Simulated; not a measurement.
# Electron–phonon coupling along the phonon dispersion of TlBi₂

TlBi₂ in the hexagonal space group P6/mmm; a = 5.627 Å and c = 3.345 Å. Computed with PBEsol: phonons by linear response on 3 × 3 × 4 wavevectors and couplings interpolated to a 12 × 12 × 16 mesh, at the computed lattice constants. The area of each dot shows the half width of that phonon.

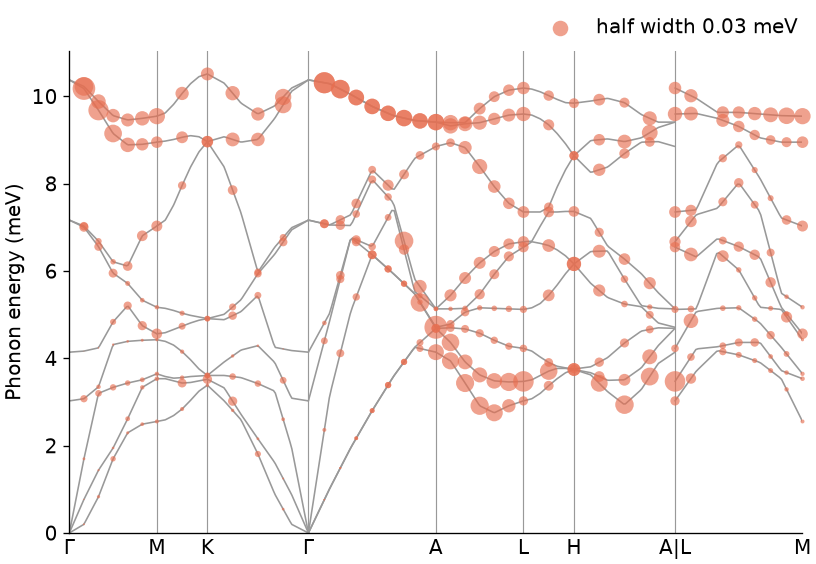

Phonons decay into electron–hole pairs, which gives them a width. The largest half width on these lines is 0.066 meV, for a phonon of 4.7 meV at A. Dots stand at the 38 wavevectors for which widths are at hand; bare stretches of the lines say nothing on damping. Summed over the whole zone the coupling constant is λ = 1.26. Halving the mesh of the coupling within this run changes λ by 11 %, so it is settled no better than that.

Spin–orbit coupling is left out; with Bi and Tl in the crystal it can change these values noticeably.

Run time: 71 s on 1 × NVIDIA GB200 (shared by up to 2 runs) with 16 threads of Arm Neoverse V2, shared host (DFPT phonons and electron-phonon coupling, PBEsol, TlBi2, 3 atoms, k-mesh 9×9×12, cutoff 420 eV, q-mesh 3×3×4, dense mesh 12×12×16).
